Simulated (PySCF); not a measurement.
Single-point calculation, with input and output: MgSr

- system: MgSr
- method: RKS-hcth407/cc-pvdz-dk (PySCF 2.14.0)

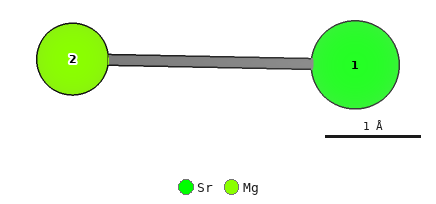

Figure 1. The structure (ball-and-stick view, seen at a tilt; atoms are numbered from 1 in the order of the input). Sticks mark near contacts. Bond lengths as drawn: Mg–Sr 3.06 Å.

Input file
```python
from pyscf import gto, dft

mol = gto.M(
    atom='Sr 0 0 0; Mg 0 0 3.065',
    basis='cc-pvdz-dk',
    charge=0,
    spin=0,
    symmetry=True,
    verbose=4,
)
mf = dft.RKS(mol, xc='hcth407')
mf = mf.sfx2c1e()
mf.kernel()
mf.analyze()
print('orbital energies (hartree):', mf.mo_energy[..., max(0, mol.nelec[1]-3):mol.nelec[0]+3].round(4))
```

Command:
```bash
OMP_NUM_THREADS=1 python input.py
```

Output
```
PySCF version 2.14.0

[INPUT] verbose = 4
[INPUT] num. atoms = 2
[INPUT] num. electrons = 50
[INPUT] charge = 0
[INPUT] spin (= nelec alpha-beta = 2S) = 0
[INPUT] symmetry True subgroup None
[INPUT] Mole.unit = angstrom
[INPUT] Symbol           X                Y                Z      unit          X                Y                Z       unit  Magmom
[INPUT]  1 Sr     0.000000000000   0.000000000000   0.000000000000 AA    0.000000000000   0.000000000000   0.000000000000 Bohr   0.0
[INPUT]  2 Mg     0.000000000000   0.000000000000   3.065000000000 AA    0.000000000000   0.000000000000   5.792010571792 Bohr   0.0

nuclear repulsion = 78.7291380683589
point group symmetry = Coov
symmetry origin: [0.         0.         1.39008254]
symmetry axis x: [1. 0. 0.]
symmetry axis y: [0. 1. 0.]
symmetry axis z: [0. 0. 1.]
num. orbitals of irrep A1 = 22
num. orbitals of irrep E1x = 12
num. orbitals of irrep E1y = 12
num. orbitals of irrep E2x = 4
num. orbitals of irrep E2y = 4
number of shells = 11
number of NR pGTOs = 167
number of NR cGTOs = 54
basis = cc-pvdz-dk
ecp = {}

******** <class 'pyscf.x2c.sfx2c1e.sfX2C1eSymAdaptedRKS'> ********
method = sfX2C1eSymAdaptedRKS
initial guess = minao
damping factor = 0
level_shift factor = 0
DIIS = <class 'pyscf.scf.diis.CDIIS'>
diis_start_cycle = 1
diis_space = 8
diis_damp = 0
SCF conv_tol = 1e-09
SCF conv_tol_grad = None
SCF max_cycles = 50
direct_scf = True
direct_scf_tol = 1e-13
XC library pyscf.dft.libxc version 7.0.0
    S. Lehtola, C. Steigemann, M. J.T. Oliveira, and M. A.L. Marques.,  SoftwareX 7, 1–5 (2018)
XC functionals = hcth407
    A. D. Boese and N. C. Handy.,  J. Chem. Phys. 114, 5497 (2001)
radial grids:
    Treutler-Ahlrichs [JCP 102, 346 (1995); DOI:10.1063/1.469408] (M4) radial grids

becke partition: Becke, JCP 88, 2547 (1988); DOI:10.1063/1.454033
pruning grids: <function nwchem_prune>
grids dens level: 3
symmetrized grids: True
atomic radii adjust function: <function treutler_atomic_radii_adjust>
small_rho_cutoff = 0

******** <class 'pyscf.x2c.sfx2c1e.SpinFreeX2CHelper'> ********
approx = 1e
xuncontract = 1
Freeze 0 electrons in irreps []
    50 free electrons in irreps A1 E1x E1y E2x E2y
Set gradient conv threshold to 3.16228e-05
Initial guess from minao.
tot grids = 40496
init E= -3381.28833933329
HOMO (A1) = -0.119606455160831  LUMO (E1y) = -0.0954040934270961  gap/eV = 0.65858
cycle= 1 E= -3381.17839330269  delta_E= 0.11  |g|= 0.0371  |ddm|= 1.73
HOMO (A1) = -0.112696782311598  LUMO (E1y) = -0.0883269811131543  gap/eV = 0.66314
cycle= 2 E= -3381.17129222821  delta_E= 0.0071  |g|= 0.0765  |ddm|= 1.13
HOMO (A1) = -0.114647768803446  LUMO (E1y) = -0.0874944285365991  gap/eV = 0.73888
cycle= 3 E= -3381.17944794183  delta_E= -0.00816  |g|= 0.0201  |ddm|= 0.67
HOMO (A1) = -0.115844998028261  LUMO (E1y) = -0.0903374558672184  gap/eV = 0.69410
cycle= 4 E= -3381.17985930839  delta_E= -0.000411  |g|= 0.0038  |ddm|= 0.146
HOMO (A1) = -0.115903868133486  LUMO (E1y) = -0.0901316756618391  gap/eV = 0.70130
cycle= 5 E= -3381.17987866873  delta_E= -1.94e-05  |g|= 0.000634  |ddm|= 0.0304
HOMO (A1) = -0.115900146662791  LUMO (E1y) = -0.090074193353914  gap/eV = 0.70276
cycle= 6 E= -3381.17987932791  delta_E= -6.59e-07  |g|= 6.62e-05  |ddm|= 0.00462
HOMO (A1) = -0.115912308246937  LUMO (E1y) = -0.0900922950263877  gap/eV = 0.70260
cycle= 7 E= -3381.1798793332  delta_E= -5.29e-09  |g|= 9.9e-06  |ddm|= 0.000544
HOMO (A1) = -0.115909986424746  LUMO (E1y) = -0.0900888546032783  gap/eV = 0.70263
cycle= 8 E= -3381.17987933332  delta_E= -1.17e-10  |g|= 1.11e-06  |ddm|= 0.000158
```

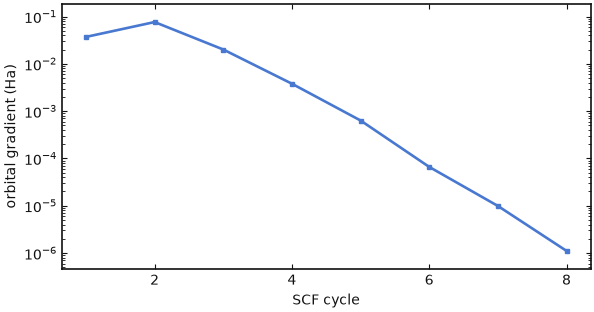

Figure 2. Convergence of the self-consistent field: orbital gradient against the SCF cycle. The residual comes down, with one marked jump up, by a factor of about 2, at step 2.

```
HOMO (A1) = -0.115910168057426  LUMO (E1y) = -0.0900892380348102  gap/eV = 0.70262
Extra cycle  E= -3381.17987933332  delta_E= 1.82e-12  |g|= 2.04e-06  |ddm|= 1.92e-05
converged SCF energy = -3381.17987933332
**** SCF Summaries ****
Total Energy =                       -3381.179879333318695
Nuclear Repulsion Energy =              78.729138068358878
One-electron Energy =                -4835.298143242805054
Two-electron Energy =                 1375.389125841127679
Two-electron Coulomb Energy =         1499.542345113261945
DFT Exchange-Correlation Energy =     -124.153219272134265
HOMO-LUMO gap [eV] =                     0.702623294240809
Wave-function symmetry id = 0
occupancy for each irrep:     A1  E1x  E1y  E2x  E2y
                              13    5    5    1    1
**** MO energy ****
MO #1 (A1 #1), energy= -584.736087690775 occ= 2
MO #2 (A1 #2), energy= -79.4245319401683 occ= 2
MO #3 (E1x #1), energy= -70.6700175539182 occ= 2
MO #4 (E1y #1), energy= -70.6700175539182 occ= 2
MO #5 (A1 #3), energy= -70.6697424553495 occ= 2
MO #6 (A1 #4), energy= -46.2814213335586 occ= 2
MO #7 (A1 #5), energy= -12.3568121717074 occ= 2
MO #8 (E1x #2), energy= -9.51928479484628 occ= 2
MO #9 (E1y #2), energy= -9.51928479484628 occ= 2
MO #10 (A1 #6), energy= -9.51854395629388 occ= 2
MO #11 (E2x #1), energy= -4.81949434874405 occ= 2
MO #12 (E2y #1), energy= -4.81949434874405 occ= 2
MO #13 (E1x #3), energy= -4.81901009393171 occ= 2
MO #14 (E1y #3), energy= -4.81901009393171 occ= 2
MO #15 (A1 #7), energy= -4.81874695711566 occ= 2
MO #16 (A1 #8), energy= -2.98579140267855 occ= 2
MO #17 (E1x #4), energy= -1.76374982279018 occ= 2
MO #18 (E1y #4), energy= -1.76374982279018 occ= 2
MO #19 (A1 #9), energy= -1.76223307628298 occ= 2
MO #20 (A1 #10), energy= -1.53193728396134 occ= 2
MO #21 (E1x #5), energy= -0.86510752739552 occ= 2
MO #22 (E1y #5), energy= -0.86510752739552 occ= 2
MO #23 (A1 #11), energy= -0.864711443611892 occ= 2
MO #24 (A1 #12), energy= -0.207169324164102 occ= 2
MO #25 (A1 #13), energy= -0.115910168057426 occ= 2
MO #26 (E1x #6), energy= -0.0900892380348102 occ= 0
MO #27 (E1y #6), energy= -0.0900892380348102 occ= 0
MO #28 (A1 #14), energy= -0.0735621125667292 occ= 0
MO #29 (E2x #2), energy= -0.0510114167342907 occ= 0
MO #30 (E2y #2), energy= -0.0510114167342907 occ= 0
MO #31 (E1x #7), energy= -0.0505356944872413 occ= 0
MO #32 (E1y #7), energy= -0.0505356944872413 occ= 0
MO #33 (A1 #15), energy= -0.0466070395221402 occ= 0
MO #34 (E1x #8), energy= -0.00791896629615085 occ= 0
MO #35 (E1y #8), energy= -0.00791896629615085 occ= 0
MO #36 (A1 #16), energy= 0.016415067385843 occ= 0
MO #37 (E2x #3), energy= 0.0397585331834134 occ= 0
MO #38 (E2y #3), energy= 0.0397585331834134 occ= 0
MO #39 (A1 #17), energy= 0.043080577105887 occ= 0
MO #40 (A1 #18), energy= 0.0510463631821217 occ= 0
MO #41 (E1x #9), energy= 0.0524420556592811 occ= 0
MO #42 (E1y #9), energy= 0.0524420556592811 occ= 0
MO #43 (A1 #19), energy= 0.10787776689407 occ= 0
MO #44 (E1x #10), energy= 0.108648851633116 occ= 0
MO #45 (E1y #10), energy= 0.108648851633116 occ= 0
MO #46 (E1x #11), energy= 0.16145104422485 occ= 0
MO #47 (E1y #11), energy= 0.16145104422485 occ= 0
MO #48 (A1 #20), energy= 0.189509722251545 occ= 0
MO #49 (A1 #21), energy= 0.274252550076399 occ= 0
MO #50 (E2x #4), energy= 0.275964481597237 occ= 0
MO #51 (E2y #4), energy= 0.275964481597237 occ= 0
MO #52 (E1x #12), energy= 0.314182065946495 occ= 0
MO #53 (E1y #12), energy= 0.314182065946495 occ= 0
MO #54 (A1 #22), energy= 0.448273312666868 occ= 0
 ** Mulliken pop on meta-lowdin orthogonal AOs  **
 ** Mulliken pop  **
pop of  0 Sr 1s           2.00000
pop of  0 Sr 2s           2.00000
pop of  0 Sr 3s           2.00000
pop of  0 Sr 4s           1.99993
pop of  0 Sr 5s           1.88282
pop of  0 Sr 6s           0.00960
pop of  0 Sr 2px          2.00000
pop of  0 Sr 2py          2.00000
pop of  0 Sr 2pz          2.00000
pop of  0 Sr 3px          2.00000
pop of  0 Sr 3py          2.00000
pop of  0 Sr 3pz          2.00000
pop of  0 Sr 4px          1.99997
pop of  0 Sr 4py          1.99997
pop of  0 Sr 4pz          1.99976
pop of  0 Sr 5px          0.00001
pop of  0 Sr 5py          0.00001
pop of  0 Sr 5pz          0.01106
pop of  0 Sr 6px          0.00001
pop of  0 Sr 6py          0.00001
pop of  0 Sr 6pz          0.00966
pop of  0 Sr 3dxy         2.00000
pop of  0 Sr 3dyz         2.00000
pop of  0 Sr 3dz^2        2.00000
pop of  0 Sr 3dxz         2.00000
pop of  0 Sr 3dx2-y2      2.00000
pop of  0 Sr 4dxy         0.00000
pop of  0 Sr 4dyz         0.00001
pop of  0 Sr 4dz^2        0.03897
pop of  0 Sr 4dxz         0.00001
pop of  0 Sr 4dx2-y2      0.00000
pop of  0 Sr 5dxy         0.00000
pop of  0 Sr 5dyz         0.00000
pop of  0 Sr 5dz^2        0.00736
pop of  0 Sr 5dxz         0.00000
pop of  0 Sr 5dx2-y2      0.00000
pop of  1 Mg 1s           2.00000
pop of  1 Mg 2s           1.99990
pop of  1 Mg 3s           1.93278
pop of  1 Mg 4s           0.02563
pop of  1 Mg 2px          1.99990
pop of  1 Mg 2py          1.99990
pop of  1 Mg 2pz          1.99990
pop of  1 Mg 3px          0.00006
pop of  1 Mg 3py          0.00006
pop of  1 Mg 3pz          0.07192
pop of  1 Mg 4px          0.00004
pop of  1 Mg 4py          0.00004
pop of  1 Mg 4pz          0.00613
pop of  1 Mg 3dxy         0.00000
pop of  1 Mg 3dyz         0.00001
pop of  1 Mg 3dz^2        0.00458
pop of  1 Mg 3dxz         0.00001
pop of  1 Mg 3dx2-y2      0.00000
 ** Mulliken atomic charges  **
charge of    0Sr =      0.04086
charge of    1Mg =     -0.04086
Dipole moment(X, Y, Z, Debye): -0.00000,  0.00000,  0.24152
orbital energies (hartree): [-0.8647 -0.2072 -0.1159 -0.0901 -0.0901 -0.0736]
```

Results in brief

| quantity | value |
| --- | --- |
| outcome | converged |
| SCF energy | −3381.179879 hartree |
| dipole moment | 0.24 D |
| hardware | 1 CPU thread, shared host |
| wall time | 3.7 s |

Hardware: one thread of Intel Xeon Platinum 8488C. The machine was shared with other jobs.
